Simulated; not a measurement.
# Neighbours in LiPb, shell by shell

LiPb, cubic, space group Pm3̄m (No. 221), with a = 3.576 Å. The picture shows the structure after relaxing cell and atoms with PBE.

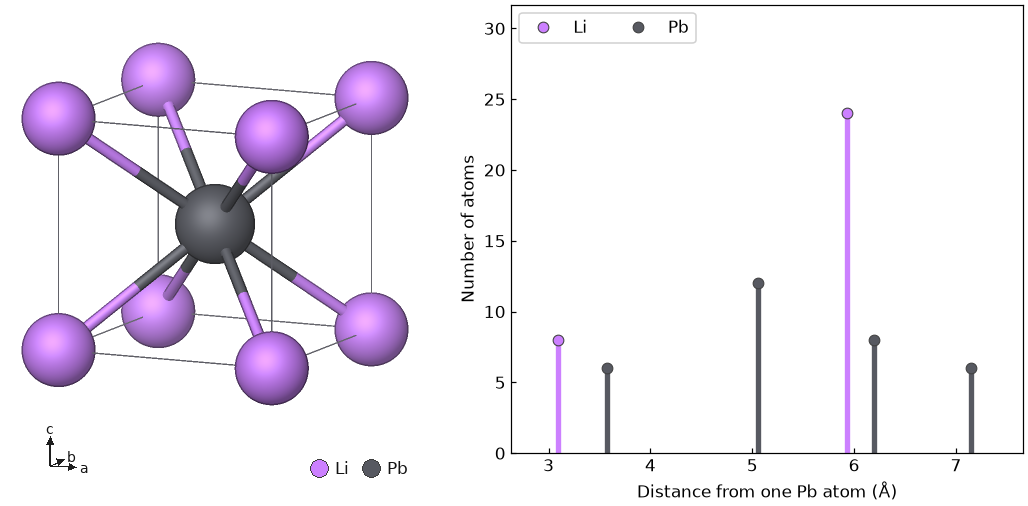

Counting outward from one Pb, the atoms come in shells: 8 Li at 3.10 Å, 6 Pb at 3.58 Å, 12 Pb at 5.06 Å and 24 Li at 5.93 Å. A pair distribution function has its peaks at these distances, each broadened by the atoms' motion. The nearest other Pb atoms lie 3.58 Å away, 1.15 times as far as the first shell.

| distance (Å) | element | atoms |
| --- | --- | --- |
| 3.096 | Li | 8 |
| 3.576 | Pb | 6 |
| 5.057 | Pb | 12 |
| 5.929 | Li | 24 |
| 6.193 | Pb | 8 |
| 7.151 | Pb | 6 |

The run says nothing on whether this crystal structure is the stable one.

Run time: 5.9 s on 1 thread of Arm Neoverse V1, shared host (cell relaxation, PBE, LiPb, 2 atoms, k-mesh 11×11×11, cutoff 420 eV).
